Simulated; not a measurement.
## SiH₄: geometry relaxation

- system: SiH₄
- method: RKS PBE0-D4/def2-TZVP

Figures and captions count atoms from 1; the log counts them from 0 in places.

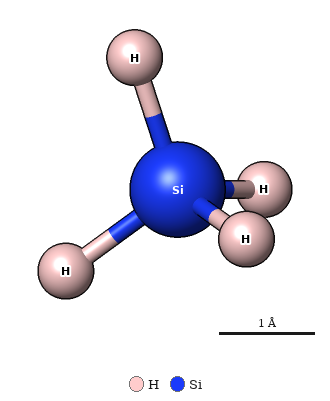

Figure 1. The input geometry (ball-and-stick view, seen at a tilt).

Key numbers

- outcome: converged
- total energy: −7939.1200 eV
- mean-field energy: −7939.0854 eV
- dispersion energy: −0.0346 eV
- SCF solution under orbital rotations: stable
- largest force (length of the vector) at the end: 0.003 eV/Å
- dipole moment: 0.00 D
- hardware: 4 threads of Oxide Virtual Turin-like, 27 GiB of memory available, shared host
- wall time: 0.85 s (CPU time 2 s)
- peak memory: 0.44 GiB

The input
```yaml
crystal:
  periodic: [false, false, false]
  atoms:
    - {symbol: H, position_ang: [1.535919, 0.453015, 0.883975]}
    - {symbol: Si, position_ang: [1.365993, -0.942549, 1.357987]}
    - {symbol: H, position_ang: [0.071568, -1.069281, 2.075239]}
    - {symbol: H, position_ang: [1.374057, -1.866702, 0.195373]}
    - {symbol: H, position_ang: [2.475778, -1.298262, 2.278256]}
basis:
  gaussian: {orbitals: def2-TZVP}
hamiltonian: {xc: pbe0, dispersion: d4}
relax: {f_tol: 0.005, max_steps: 200}
```

Launched with:
```bash
dft run in.yaml --threads 4 --pin off --events-out ev --progress --plain --max-ram 9574MiB
```

Output
```
Functional definition: PBE0
  name "PBE0"
  cite "Adamo & Barone, J. Chem. Phys. 110, 6158 (1999) doi:10.1063/1.478522"
  cite "Perdew, Burke & Ernzerhof, Phys. Rev. Lett. 77, 3865 (1996) doi:10.1103/PhysRevLett.77.3865"
  parent pbe
  parameter a = 0.25
  parameter kappa = 0.804
  parameter beta = 0.06672455060314922
  exchange = (1 - a)*pbe_x(kappa = kappa, mu = beta*pi^2/3) + a*exact_x
  correlation = pbe_c(beta = beta)
444 factors; their error is unknown
mean field evaluation 1: about -7938.7878 eV, gradient 8.5e0 eV
mean field evaluation 2: about -7939.0066 eV, gradient 3.9e0 eV
mean field evaluation 4: about -7939.0511 eV, gradient 8.0e-2 eV
mean field evaluation 8: about -7939.0853 eV, gradient 4.2e-4 eV
mean field -7939.08531978 eV, -291.7560041966 hartree, gradient 6.8e-5 eV, S^2 0.000000; 0 other end points of the search recorded, 0 dependent functions left out
the calculation of the forces begins
reference -7939.08534608 eV, -291.7560051631 hartree; 9, 9 occupied and 52, 52 virtual orbitals, 444 factors
relax step   1: F+E_penalty+E_count = -7939.11990125 eV  Δ(F+E_penalty+E_count) = +0.000e0 eV  max|allowed force component| = 4.776e-2 eV/Å  Δτ_max = 0.0000 Å  (17 SCF iters, accepted)
these checks for a lower state are left out or cut short: starts, cluster_reference, orbital_swaps, neighbouring_geometries, increment
444 factors; their error is unknown
mean field evaluation 16: about -7939.0854 eV, gradient 1.5e-5 eV
mean field -7939.08539560 eV, -291.7560069831 hartree, gradient 1.5e-5 eV, S^2 0.000000; 0 other end points of the search recorded, 0 dependent functions left out
the calculation of the forces begins
reference -7939.08542190 eV, -291.7560079496 hartree; 9, 9 occupied and 52, 52 virtual orbitals, 444 factors
relax step   2: F+E_penalty+E_count = -7939.11997704 eV  Δ(F+E_penalty+E_count) = -7.579e-5 eV  max|allowed force component| = 7.104e-3 eV/Å  Δτ_max = 0.0029 Å  (17 SCF iters, accepted)
these checks for a lower state are left out or cut short: starts, cluster_reference, orbital_swaps, neighbouring_geometries, increment
444 factors; their error is unknown
mean field -7939.08540005 eV, -291.7560071465 hartree, gradient 2.7e-5 eV, S^2 0.000000; 0 other end points of the search recorded, 0 dependent functions left out
the calculation of the forces begins
reference -7939.08542635 eV, -291.7560081130 hartree; 9, 9 occupied and 52, 52 virtual orbitals, 444 factors
relax step   3: F+E_penalty+E_count = -7939.11998125 eV  Δ(F+E_penalty+E_count) = -4.208e-6 eV  max|allowed force component| = 2.547e-3 eV/Å  Δτ_max = 0.0007 Å  (14 SCF iters, accepted)
444 factors; their error is unknown
mean field evaluation 32: about -7939.0854 eV, gradient 2.9e-5 eV
```

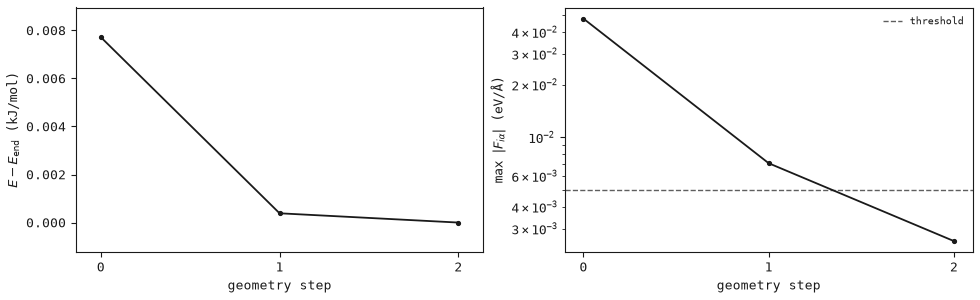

Figure 2. Progress of the relaxation, step by step (the first geometry is step 0 here and step 1 in the log). The energy falls by 0.01 kJ/mol in 2 geometry steps. Largest force component: 0.048 eV/Å at the start, 0.0025 eV/Å at the end. No atom moves by more than 0.005 Å after the best rigid fit.

```
mean field -7939.08540005 eV, -291.7560071465 hartree, gradient 2.7e-5 eV, S^2 0.000000; 1 other end points of the search recorded, 0 dependent functions left out
the calculation of the forces begins
reference -7939.08542635 eV, -291.7560081130 hartree; 9, 9 occupied and 52, 52 virtual orbitals, 444 factors
Total energy: -7939.12000755 eV, -291.7572789487 hartree
Atom 0 at     1.536814     0.451847     0.885032 Å, force     0.000307     0.002547    -0.000862 eV/Å
Atom 1 at     1.364660    -0.944762     1.358167 Å, force     0.000001     0.000026    -0.000011 eV/Å
Atom 2 at     0.070941    -1.068186     2.075859 Å, force    -0.002281    -0.000258     0.001248 eV/Å
Atom 3 at     1.374821    -1.866334     0.194284 Å, force    -0.000011    -0.001655    -0.002030 eV/Å
Atom 4 at     2.476079    -1.296345     2.277488 Å, force     0.001985    -0.000659     0.001655 eV/Å
Dipole moment:    -0.000003    -0.000006     0.000001 e Å
```

Trajectory as extended XYZ (Å, eV, eV/Å), 3 frames, from step=1 to step=3
```
5
Properties=species:S:1:pos:R:3:forces:R:3 step=1 energy=-7939.11990
H     1.5359    0.4530    0.8840    0.0079   0.0165  -0.0020
Si    1.3660   -0.9425    1.3580   -0.0227  -0.0478   0.0078
H     0.0716   -1.0693    2.0752    0.0071   0.0093  -0.0018
H     1.3741   -1.8667    0.1954    0.0055   0.0099   0.0006
H     2.4758   -1.2983    2.2783    0.0021   0.0121  -0.0046
5
Properties=species:S:1:pos:R:3:forces:R:3 step=2 energy=-7939.11998
H     1.5370    0.4514    0.8853   -0.0004   0.0071  -0.0032
Si    1.3644   -0.9450    1.3581   -0.0003  -0.0047   0.0020
H     0.0705   -1.0679    2.0762    0.0036  -0.0014  -0.0026
H     1.3750   -1.8664    0.1937   -0.0013   0.0011   0.0037
H     2.4764   -1.2959    2.2774   -0.0015  -0.0021   0.0000
5
Properties=species:S:1:pos:R:3:forces:R:3 step=3 energy=-7939.11998
H     1.5368    0.4518    0.8850    0.0003   0.0025  -0.0009
Si    1.3647   -0.9448    1.3582    0.0000   0.0000   0.0000
H     0.0709   -1.0682    2.0759   -0.0023  -0.0003   0.0012
H     1.3748   -1.8663    0.1943    0.0000  -0.0017  -0.0020
H     2.4761   -1.2963    2.2775    0.0020  -0.0007   0.0017
```

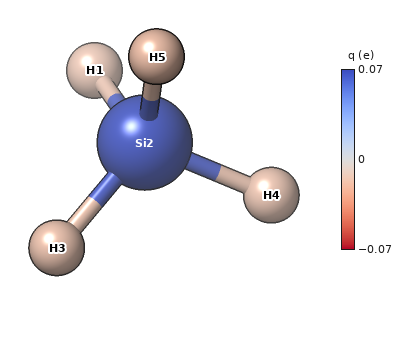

Figure 3. Mulliken charges, as the colour of each atom (ball-and-stick view, seen at a tilt; atoms are numbered from 1 in the order of the input; Mulliken charges depend strongly on the basis). By element: H −0.02 and Si +0.07 e.
